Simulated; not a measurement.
**CH6FNO2Si: one molecule under many settings**

How do the results and run time of CH6FNO2Si respond when the settings are drawn wide?

Program: an electronic-structure code, Gaussian basis. Level of theory: the settings change from run to run. These are calculated values, not measurements.

## Step 1: The relaxed structure

An earlier PBE0-D4 in a triple-zeta def2 set relaxation fixed the geometry.

SMILES `CO[Si](N)(O)F`, 12 atoms, charge 0, spin multiplicity 1.

Atoms are counted from 1 here; the program's logs count them from 0.

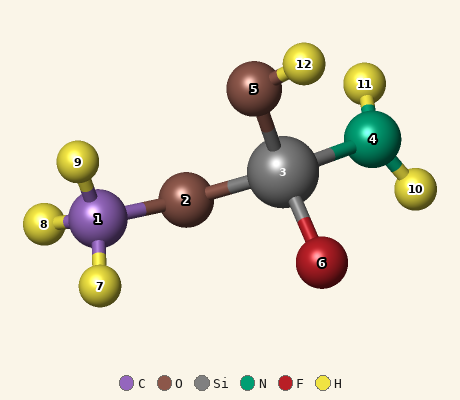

The geometry (carbon purple, oxygen brown, silicon grey, nitrogen teal, fluorine red, hydrogen yellow); atoms are numbered from 1 in the order of the file.

## Step 2: wB97/def2-mTZVPP

Options: unrestricted orbitals, atoms shaken by 0.08 Å.

File in.yaml:

```yaml
crystal:
  periodic: [false, false, false]
  atoms:
    - {symbol: C, position_ang: [-0.028923, 1.775058, 1.155925]}
    - {symbol: O, position_ang: [0.259182, 0.471840, 0.804272]}
    - {symbol: Si, position_ang: [0.193759, -0.428844, -0.348906]}
    - {symbol: N, position_ang: [0.434177, -2.023784, -0.320970]}
    - {symbol: O, position_ang: [-1.446323, -0.295101, -1.104084]}
    - {symbol: F, position_ang: [1.046074, 0.181189, -1.558330]}
    - {symbol: H, position_ang: [0.530761, 2.286317, 0.586654]}
    - {symbol: H, position_ang: [-0.094862, 1.847955, 2.191455]}
    - {symbol: H, position_ang: [-1.109912, 1.729971, 0.943917]}
    - {symbol: H, position_ang: [1.680110, -2.376564, -0.545133]}
    - {symbol: H, position_ang: [-0.007415, -2.609086, 0.212354]}
    - {symbol: H, position_ang: [-1.664796, -0.589072, -1.833090]}
basis:
  gaussian: {orbitals: def2-mTZVPP}
magnetization: {spin_polarized: true, initial_magnetization: 0}
hamiltonian: {xc: {name: wB97}}
```

Launch:

```sh
$ dft run in.yaml --threads 4 --pin off --events-out ev --progress --plain --max-ram 10444MiB
```

Log:

```text
Functional definition: wB97
  name "wB97"
  cite "Chai & Head-Gordon, J. Chem. Phys. 128, 084106 (2008) doi:10.1063/1.2834918"
  cite "Becke, J. Chem. Phys. 107, 8554 (1997) doi:10.1063/1.475007"
  parameter omega = 0.4/bohr
  parameter cx1 = 1.13116
  parameter cx2 = -2.74915
  parameter cx3 = 12.0900
  parameter cx4 = -5.71642
  parameter css1 = -2.55352
  parameter css2 = 11.8926
  parameter css3 = -26.9452
  parameter css4 = 17.0927
  parameter cos1 = 3.99051
  parameter cos2 = -17.0066
  parameter cos3 = 1.07292
  parameter cos4 = 8.88211
  # The coefficients of nought are those of the uniform gas.
  exchange = spin_sum(e_x_unif_sr(omega)*poly(b97_u_x, 1, cx1, cx2, cx3, cx4)) + exact_x_lr(omega)
  correlation = spin_sum(e_c_pw_same_spin*poly(b97_u_same, 1, css1, css2, css3, css4))
      + integral(e_c_pw_opposite_spin*poly(b97_u_opposite, 1, cos1, cos2, cos3, cos4))
1384 factors; their error is unknown
573 factors; integrals over basis functions are off by at most 1.8e-5 eV
mean field evaluation 1: about -17306.7681 eV, gradient 5.5e1 eV
mean field evaluation 2: about -17308.2651 eV, gradient 5.3e1 eV
mean field evaluation 4: about -17316.3400 eV, gradient 1.8e0 eV
mean field evaluation 8: about -17316.3539 eV, gradient 1.0e-1 eV
mean field evaluation 16: about -17316.3288 eV, gradient 1.7e-4 eV
mean field -17316.32876540 eV, -636.3633446991 hartree, gradient 3.3e-5 eV, S^2 0.000000; 0 other end points of the search recorded, 0 dependent functions left out
reference -17316.32875622 eV, -636.3633443618 hartree; 29, 29 occupied and 143, 143 virtual orbitals, 1384 factors
Total energy: -17316.32875622 eV, -636.3633443618 hartree
```

Wall time 7.5 s (4 threads of Intel Xeon Platinum 8259CL at 2.50GHz, shared host); peak memory 0.57 GiB.

⟨S²⟩ 0.000.

## Step 3: MP2/def2-TZVPD

Options: charge +1, multiplicity 2, atoms shaken by 0.03 Å, correlated electrons set to all.

File in.yaml:

```yaml
crystal:
  periodic: [false, false, false]
  atoms:
    - {symbol: C, position_ang: [-0.191775, 1.698972, 1.068505]}
    - {symbol: O, position_ang: [0.285951, 0.364458, 0.902084]}
    - {symbol: Si, position_ang: [0.192601, -0.477369, -0.477732]}
    - {symbol: N, position_ang: [0.659386, -2.084009, -0.406038]}
    - {symbol: O, position_ang: [-1.372742, -0.200409, -0.970253]}
    - {symbol: F, position_ang: [1.149429, 0.191077, -1.599142]}
    - {symbol: H, position_ang: [0.464074, 2.407231, 0.581323]}
    - {symbol: H, position_ang: [-0.075174, 1.849942, 2.194632]}
    - {symbol: H, position_ang: [-1.198580, 1.823356, 0.818500]}
    - {symbol: H, position_ang: [1.559459, -2.359682, -0.546379]}
    - {symbol: H, position_ang: [0.066365, -2.691278, 0.272717]}
    - {symbol: H, position_ang: [-1.594867, -0.657368, -1.830975]}
basis:
  gaussian: {orbitals: def2-TZVPD}
total_charge: 1
magnetization: {spin_polarized: true, initial_magnetization: 1}
hamiltonian: {xc: {name: HF}}
correlation: {method: mp2, electrons: all}
```

The command is unchanged.

Log:

```text
Functional definition: HF
  name "HF"
  cite "Fock, Z. Phys. 61, 126 (1930) doi:10.1007/BF01340294"
  parent pbe
  exchange = exact_x
  correlation = 0
1942 factors; integrals over basis functions are off by at most 1.3e-3 eV
mean field evaluation 1: about -17239.3459 eV, gradient 5.0e1 eV
mean field evaluation 2: about -17239.3561 eV, gradient 5.0e1 eV
mean field evaluation 4: about -17247.8910 eV, gradient 3.4e0 eV
mean field evaluation 8: about -17248.1336 eV, gradient 1.7e0 eV
mean field evaluation 16: about -17249.9640 eV, gradient 2.9e-2 eV
mean field evaluation 32: about -17249.5089 eV, gradient 1.5e-1 eV
mean field evaluation 64: about -17248.2944 eV, gradient 6.7e-1 eV
mean field -17249.96404429 eV, -633.9244861821 hartree, gradient 2.3e-6 eV, S^2 0.759020; 7 other end points of the search recorded, 0 dependent functions left out
reference -17249.96404429 eV, -633.9244861821 hartree; 29, 28 occupied and 262, 263 virtual orbitals, 1942 factors
second order -37.27695109 eV of doubles, -0.00000000 eV of singles
Total energy: -17287.24099538 eV, -635.2943888675 hartree
```

Run time: 62 s. Hardware: 4 threads of Intel Xeon Platinum 8259CL at 2.50GHz, shared host; peak memory 1.2 GiB.

⟨S²⟩ 0.759.

## Step 4: SVWN5/cc-pVTZ-DK

This run has atoms shaken by 0.03 Å, a grid of angular degree 23.

File in.yaml:

```yaml
crystal:
  periodic: [false, false, false]
  atoms:
    - {symbol: C, position_ang: [-0.134808, 1.699165, 1.197609]}
    - {symbol: O, position_ang: [0.284119, 0.375568, 0.921104]}
    - {symbol: Si, position_ang: [0.138294, -0.431645, -0.493246]}
    - {symbol: N, position_ang: [0.565460, -2.059193, -0.385974]}
    - {symbol: O, position_ang: [-1.359614, -0.240605, -0.973375]}
    - {symbol: F, position_ang: [1.209949, 0.110359, -1.576918]}
    - {symbol: H, position_ang: [0.551792, 2.431077, 0.530478]}
    - {symbol: H, position_ang: [-0.026197, 1.919490, 2.175014]}
    - {symbol: H, position_ang: [-1.124969, 1.715438, 0.795426]}
    - {symbol: H, position_ang: [1.511831, -2.341920, -0.496856]}
    - {symbol: H, position_ang: [0.145640, -2.645448, 0.248617]}
    - {symbol: H, position_ang: [-1.643773, -0.667637, -1.767677]}
basis:
  gaussian: {orbitals: cc-pVTZ-DK, final_grid: {core_spheres: 8, valence_spheres: 7, degree: 23}}
hamiltonian: {xc: {name: SVWN5}}
output: {forces: true}
```

Same command.

Log:

```text
Functional definition: SVWN5
  name "SVWN5"
  cite "Dirac, Proc. Camb. Phil. Soc. 26, 376 (1930) doi:10.1017/S0305004100016108"
  cite "Slater, Phys. Rev. 81, 385 (1951) doi:10.1103/PhysRev.81.385"
  cite "Vosko, Wilk & Nusair, Can. J. Phys. 58, 1200 (1980) doi:10.1139/p80-159"
  exchange = slater_x
  correlation = vwn5_c
1452 factors; their error is unknown
mean field evaluation 1: about -17223.9984 eV, gradient 1.1e2 eV
mean field evaluation 2: about -17178.1630 eV, gradient 1.8e2 eV
mean field evaluation 4: about -17244.3391 eV, gradient 1.8e1 eV
mean field evaluation 8: about -17244.8137 eV, gradient 1.5e-1 eV
mean field evaluation 16: about -17244.7559 eV, gradient 5.1e-3 eV
mean field -17244.75592019 eV, -633.7330911517 hartree, gradient 3.7e-5 eV, S^2 0.000000; 0 other end points of the search recorded, 0 dependent functions left out
the calculation of the forces begins
reference -17244.75596019 eV, -633.7330926214 hartree; 29, 29 occupied and 239, 239 virtual orbitals, 1452 factors
Total energy: -17244.75596019 eV, -633.7330926214 hartree
Relativity: scalar
Atom 0 at    -0.134808     1.699165     1.197609 Å, force     1.885301    -0.356403    -5.775639 eV/Å
Atom 1 at     0.284119     0.375568     0.921104 Å, force     0.499948    -0.468291     0.103508 eV/Å
Atom 2 at     0.138294    -0.431645    -0.493246 Å, force     2.047531    -0.070387     0.656467 eV/Å
Atom 3 at     0.565460    -2.059193    -0.385974 Å, force     0.355425     1.568158    -1.450377 eV/Å
Atom 4 at    -1.359614    -0.240605    -0.973375 Å, force    -1.160961     0.971150     0.521611 eV/Å
Atom 5 at     1.209949     0.110359    -1.576918 Å, force    -0.395664     0.157353     0.282751 eV/Å
Atom 6 at     0.551792     2.431077     0.530478 Å, force    -1.373913    -1.055687     1.429732 eV/Å
Atom 7 at    -0.026197     1.919490     2.175014 Å, force     0.230566     0.718275     3.586429 eV/Å
Atom 8 at    -1.124969     1.715438     0.795426 Å, force    -1.267618     0.876043     0.083545 eV/Å
Atom 9 at     1.511831    -2.341920    -0.496856 Å, force     1.109716    -0.058733    -0.307596 eV/Å
Atom 10 at     0.145640    -2.645448     0.248617 Å, force    -1.528039    -1.724233     1.928718 eV/Å
Atom 11 at    -1.643773    -0.667637    -1.767677 Å, force    -0.402291    -0.557243    -1.059148 eV/Å
Dipole moment:    -0.183299    -0.217436     0.057643 e Å
```

It took 1.9 s on 4 threads of Intel Xeon Platinum 8259CL at 2.50GHz, shared host; peak memory 0.53 GiB.

Largest force 6.086 eV/Å, dipole 1.39 D.

## Step 5: wB97/STO-3G

Options: charge +1, multiplicity 2.

File in.yaml:

```yaml
crystal:
  periodic: [false, false, false]
  atoms:
    - {symbol: C, position_ang: [-0.124051, 1.694072, 1.110315]}
    - {symbol: O, position_ang: [0.309429, 0.367727, 0.891914]}
    - {symbol: Si, position_ang: [0.168347, -0.442379, -0.502295]}
    - {symbol: N, position_ang: [0.590215, -2.074849, -0.380186]}
    - {symbol: O, position_ang: [-1.369755, -0.228315, -0.998374]}
    - {symbol: F, position_ang: [1.173228, 0.170488, -1.579044]}
    - {symbol: H, position_ang: [0.500758, 2.406000, 0.562115]}
    - {symbol: H, position_ang: [-0.039648, 1.905982, 2.177175]}
    - {symbol: H, position_ang: [-1.165416, 1.826775, 0.803678]}
    - {symbol: H, position_ang: [1.551969, -2.349529, -0.493953]}
    - {symbol: H, position_ang: [0.106741, -2.680353, 0.262038]}
    - {symbol: H, position_ang: [-1.624816, -0.650718, -1.819482]}
basis:
  gaussian: {orbitals: STO-3G}
total_charge: 1
magnetization: {spin_polarized: true, initial_magnetization: 1}
hamiltonian: {xc: {name: wB97}}
```

The command is unchanged.

Log:

```text
Functional definition: wB97
  name "wB97"
  cite "Chai & Head-Gordon, J. Chem. Phys. 128, 084106 (2008) doi:10.1063/1.2834918"
  cite "Becke, J. Chem. Phys. 107, 8554 (1997) doi:10.1063/1.475007"
  parameter omega = 0.4/bohr
  parameter cx1 = 1.13116
  parameter cx2 = -2.74915
  parameter cx3 = 12.0900
  parameter cx4 = -5.71642
  parameter css1 = -2.55352
  parameter css2 = 11.8926
  parameter css3 = -26.9452
  parameter css4 = 17.0927
  parameter cos1 = 3.99051
  parameter cos2 = -17.0066
  parameter cos3 = 1.07292
  parameter cos4 = 8.88211
  # The coefficients of nought are those of the uniform gas.
  exchange = spin_sum(e_x_unif_sr(omega)*poly(b97_u_x, 1, cx1, cx2, cx3, cx4)) + exact_x_lr(omega)
  correlation = spin_sum(e_c_pw_same_spin*poly(b97_u_same, 1, css1, css2, css3, css4))
      + integral(e_c_pw_opposite_spin*poly(b97_u_opposite, 1, cos1, cos2, cos3, cos4))
536 factors; integrals over basis functions are off by at most 3.0e-5 eV
218 factors; integrals over basis functions are off by at most 3.0e-6 eV
mean field evaluation 1: about -17079.4661 eV, gradient 2.8e1 eV
mean field evaluation 2: about -17076.7487 eV, gradient 3.9e1 eV
mean field evaluation 4: about -17085.5414 eV, gradient 3.6e0 eV
mean field evaluation 8: about -17085.8395 eV, gradient 1.5e0 eV
mean field evaluation 16: about -17085.8297 eV, gradient 6.6e-2 eV
mean field evaluation 32: about -17085.8320 eV, gradient 6.8e-4 eV
mean field evaluation 64: about -17084.8490 eV, gradient 1.0e1 eV
mean field -17085.83203331 eV, -627.8927460312 hartree, gradient 1.3e-5 eV, S^2 0.756809; 6 other end points of the search recorded, 0 dependent functions left out
reference -17085.83202670 eV, -627.8927457884 hartree; 29, 28 occupied and 11, 12 virtual orbitals, 536 factors
Total energy: -17085.83202670 eV, -627.8927457884 hartree
```

Run time: 5.5 s. Hardware: 4 threads of Intel Xeon Platinum 8259CL at 2.50GHz, shared host; peak memory 0.53 GiB.

⟨S²⟩ 0.757.

## Step 6: PBE-QIDH/aug-cc-pVTZ

Changes to in.yaml since step 5:

```diff
@@ -16,5 +16,3 @@
 basis:
-  gaussian: {orbitals: STO-3G}
-total_charge: 1
-magnetization: {spin_polarized: true, initial_magnetization: 1}
-hamiltonian: {xc: {name: wB97}}
+  gaussian: {orbitals: aug-cc-pVTZ}
+hamiltonian: {xc: {name: PBE-QIDH}}
```

The command is unchanged.

Log:

```text
Functional definition: PBE-QIDH
  name "PBE-QIDH"
  cite "Brémond, Sancho-García, Pérez-Jiménez & Adamo, J. Chem. Phys. 141, 031101 (2014) doi:10.1063/1.4890314"
  cite "Perdew, Burke & Ernzerhof, Phys. Rev. Lett. 77, 3865 (1996) doi:10.1103/PhysRevLett.77.3865"
  parameter a = 3^(-1/3)
  parameter c = 1/3
  exchange = (1 - a)*pbe_x + a*exact_x
  correlation = (1 - c)*pbe_c + c*(mp2_os + mp2_ss)
2411 factors; integrals over basis functions are off by at most 1.2e-3 eV
mean field evaluation 1: about -17286.3008 eV, gradient 6.8e1 eV
mean field evaluation 2: about -17286.4679 eV, gradient 6.8e1 eV
mean field evaluation 4: about -17294.0201 eV, gradient 3.8e0 eV
mean field evaluation 8: about -17294.0609 eV, gradient 3.7e-1 eV
mean field evaluation 16: about -17294.0612 eV, gradient 1.9e-4 eV
mean field -17294.06116971 eV, -635.5450256512 hartree, gradient 2.8e-6 eV, S^2 0.000000; 0 other end points of the search recorded, 0 dependent functions left out
10 core orbitals not correlated: weight in the atoms' cores, before any rotation towards them, 1.000 or more for the frozen orbitals, at most 0.000 for the correlated occupied ones
reference -17294.06118822 eV, -635.5450263316 hartree; 19, 19 occupied and 389, 389 virtual orbitals, 2411 factors
second order -38.07984456 eV of doubles, -0.00000000 eV of singles
Total energy: -17306.75446975 eV, -636.0114958236 hartree
```

It took 20 s on 4 threads of Intel Xeon Platinum 8259CL at 2.50GHz, shared host; peak memory 2.4 GiB.

## Step 7: RPBE/cc-pVTZ

Options: density fitting with def2-universal-jkfit, D3(BJ) dispersion, relativity set to none.

Changes to in.yaml since step 6:

```diff
@@ -16,3 +16,4 @@
 basis:
-  gaussian: {orbitals: aug-cc-pVTZ}
-hamiltonian: {xc: {name: PBE-QIDH}}
+  gaussian: {orbitals: cc-pVTZ, fitting: {mean_field: def2-universal-jkfit}}
+hamiltonian: {xc: {name: RPBE}, dispersion: d3bj, pseudopotentials: {relativity: none}}
+output: {forces: true}
```

Same command.

Log:

```text
Functional definition: RPBE
  name "RPBE"
  cite "Hammer, Hansen & Nørskov, Phys. Rev. B 59, 7413 (1999) doi:10.1103/PhysRevB.59.7413"
  cite "Perdew, Burke & Ernzerhof, Phys. Rev. Lett. 77, 3865 (1996) doi:10.1103/PhysRevLett.77.3865"
  parameter kappa = 0.804
  parameter beta = 0.06672455060314922
  exchange = rpbe_x(kappa = kappa, mu = beta*pi^2/3)
  correlation = pbe_c(beta = beta)
619 factors; integrals over basis functions are off by at most 9.5e-1 eV
mean field evaluation 1: about -17302.0306 eV, gradient 1.1e2 eV
mean field evaluation 2: about -17262.3911 eV, gradient 1.7e2 eV
mean field evaluation 4: about -17320.4751 eV, gradient 1.5e1 eV
mean field evaluation 8: about -17320.8214 eV, gradient 2.9e-1 eV
mean field evaluation 16: about -17320.8216 eV, gradient 4.9e-5 eV
mean field -17320.82158569 eV, -636.5284527996 hartree, gradient 4.9e-5 eV, S^2 0.000000; 0 other end points of the search recorded, 0 dependent functions left out
the calculation of the forces begins
reference -17320.82162948 eV, -636.5284544089 hartree; 29, 29 occupied and 239, 239 virtual orbitals, 619 factors
Total energy: -17322.05196950 eV, -636.5736685707 hartree
Atom 0 at    -0.124051     1.694072     1.110315 Å, force    -0.110380     0.265936    -0.005536 eV/Å
Atom 1 at     0.309429     0.367727     0.891914 Å, force     0.294157    -0.167950     0.825922 eV/Å
Atom 2 at     0.168347    -0.442379    -0.502295 Å, force    -0.085968    -0.309022     0.122381 eV/Å
Atom 3 at     0.590215    -2.074849    -0.380186 Å, force     0.007397    -0.436966    -0.145054 eV/Å
Atom 4 at    -1.369755    -0.228315    -0.998374 Å, force    -0.888772     0.339798     0.102928 eV/Å
Atom 5 at     1.173228     0.170488    -1.579044 Å, force     0.771484     0.458756    -0.801124 eV/Å
Atom 6 at     0.500758     2.406000     0.562115 Å, force     0.132998     0.180245    -0.138287 eV/Å
Atom 7 at    -0.039648     1.905982     2.177175 Å, force     0.013287     0.074148     0.255881 eV/Å
Atom 8 at    -1.165416     1.826775     0.803678 Å, force    -0.232590     0.045763    -0.079603 eV/Å
Atom 9 at     1.551969    -2.349529    -0.493953 Å, force     0.294699    -0.073649    -0.004213 eV/Å
Atom 10 at     0.106741    -2.680353     0.262038 Å, force    -0.133946    -0.175738     0.210845 eV/Å
Atom 11 at    -1.624816    -0.650718    -1.819482 Å, force    -0.062366    -0.201323    -0.344141 eV/Å
Dipole moment:    -0.102661    -0.236916     0.040275 e Å
```

It took 2.2 s on 4 threads of Intel Xeon Platinum 8259CL at 2.50GHz, shared host; peak memory 0.53 GiB.

Largest force 1.203 eV/Å, dipole 1.26 D.

## Step 8: B97M-V/def2-mTZVP

Options: charge +1, multiplicity 2, coordinates scaled by 0.92.

File in.yaml:

```yaml
crystal:
  periodic: [false, false, false]
  atoms:
    - {symbol: C, position_ang: [-0.114127, 1.558546, 1.021490]}
    - {symbol: O, position_ang: [0.284674, 0.338309, 0.820561]}
    - {symbol: Si, position_ang: [0.154880, -0.406989, -0.462111]}
    - {symbol: N, position_ang: [0.542998, -1.908861, -0.349771]}
    - {symbol: O, position_ang: [-1.260175, -0.210049, -0.918504]}
    - {symbol: F, position_ang: [1.079370, 0.156849, -1.452720]}
    - {symbol: H, position_ang: [0.460698, 2.213520, 0.517146]}
    - {symbol: H, position_ang: [-0.036476, 1.753504, 2.003001]}
    - {symbol: H, position_ang: [-1.072183, 1.680633, 0.739383]}
    - {symbol: H, position_ang: [1.427811, -2.161566, -0.454437]}
    - {symbol: H, position_ang: [0.098202, -2.465925, 0.241075]}
    - {symbol: H, position_ang: [-1.494830, -0.598661, -1.673924]}
basis:
  gaussian: {orbitals: def2-mTZVP}
total_charge: 1
magnetization: {spin_polarized: true, initial_magnetization: 1}
hamiltonian: {xc: {name: B97M-V}}
```

The command is unchanged.

Log:

```text
Functional definition: B97M-V
  name "B97M-V"
  cite "Mardirossian & Head-Gordon, J. Chem. Phys. 142, 074111 (2015) doi:10.1063/1.4907719"
  cite "Becke, J. Chem. Phys. 107, 8554 (1997) doi:10.1063/1.475007"
  cite "Vydrov & Van Voorhis, J. Chem. Phys. 133, 244103 (2010) doi:10.1063/1.3521275"
  # Of w^i u^j: cxij and so on, Table III.
  parameter cx00 = 1.000
  parameter cx01 = 1.308
  parameter cx02 = 1.901
  parameter cx10 = 0.416
  parameter cx11 = 3.070
  parameter css00 = 1.000
  parameter css02 = -1.855
  parameter css10 = -5.668
  parameter css32 = -20.497
  parameter css42 = -20.364
  parameter cos00 = 1.000
  parameter cos01 = 1.573
  parameter cos03 = -6.298
  parameter cos10 = 2.535
  parameter cos32 = -6.427
  parameter b = 6.0
  parameter c = 0.01
  gx(w, u) = cx00 + cx01*u + cx02*u^2 + (cx10 + cx11*u)*w
  gss(w, u) = css00 + css02*u^2 + css10*w + (css32*w^3 + css42*w^4)*u^2
  gos(w, u) = cos00 + cos01*u + cos03*u^3 + cos10*w + cos32*w^3*u^2
  exchange = spin_sum(e_x_unif_s*gx(b97_w, b97_u_x))
  correlation = spin_sum(e_c_pw_mod_same_spin*gss(b97_w, b97_u_same))
      + integral(e_c_pw_mod_opposite_spin*gos(b97_w_opposite, b97_u_opposite)) + vv10(b, c)
1247 factors; their error is unknown
mean field evaluation 1: about -17284.0372 eV, gradient 8.1e1 eV
mean field evaluation 2: about -17262.4266 eV, gradient 1.1e2 eV
mean field evaluation 4: about -17301.1145 eV, gradient 2.5e1 eV
mean field evaluation 8: about -17304.6943 eV, gradient 1.5e0 eV
mean field evaluation 16: about -17304.6709 eV, gradient 4.6e-2 eV
mean field evaluation 32: about -17302.1635 eV, gradient 1.4e1 eV
mean field -17304.67095406 eV, -635.9349280345 hartree, gradient 2.1e-5 eV, S^2 0.753527; 5 other end points of the search recorded, 0 dependent functions left out
reference -17304.67101067 eV, -635.9349301148 hartree; 29, 28 occupied and 116, 117 virtual orbitals, 1247 factors
Total energy: -17304.67101067 eV, -635.9349301148 hartree
```

It took 30 s on 4 threads of Intel Xeon Platinum 8259CL at 2.50GHz, shared host; peak memory 0.61 GiB.

⟨S²⟩ 0.754.

(Continued in part 2 of 2.)
